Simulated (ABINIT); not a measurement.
# The band structure of RbBH₄

RbBH₄ (space group F4̄3m, No. 216), with a = 6.906 Å. The plot shows bands computed with PBEsol in ABINIT (a plane-wave cutoff of 925 eV). Dots are the computed points. Zero is the top of the valence band.

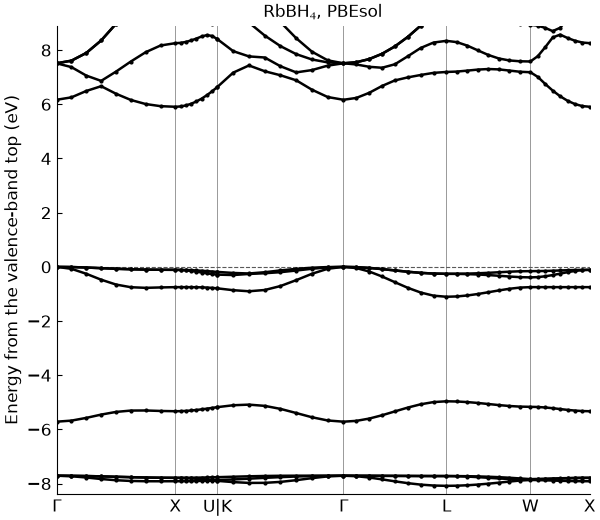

On the lines shown, the highest filled state is at Γ, the lowest empty one at X. The gap between them is 5.91 eV and indirect; the smallest vertical gap is 6.02 eV, at X. The top valence bands (3 of them) reach down to −1.1 eV. A gap of 3.9 eV parts them from the next set. Gaps from PBEsol tend to fall short of measured ones, often by a third or more. Whether RbBH₄ takes this structure at room conditions isn't tested here.

Wall times in the study that this comes from, which may hold more runs than are used here (ABINIT, PBEsol, RbBH4, 6 atoms, cutoff 34 Ha), all on 1 thread of Arm Neoverse V1, shared host:

| run | k-mesh | wall time |
| --- | --- | --- |
| SCF | 6×6×6 | 50 s |
| bands | – | 71 s |

Each time is that of one step. Some steps read the files of earlier runs, which need not all be listed here.
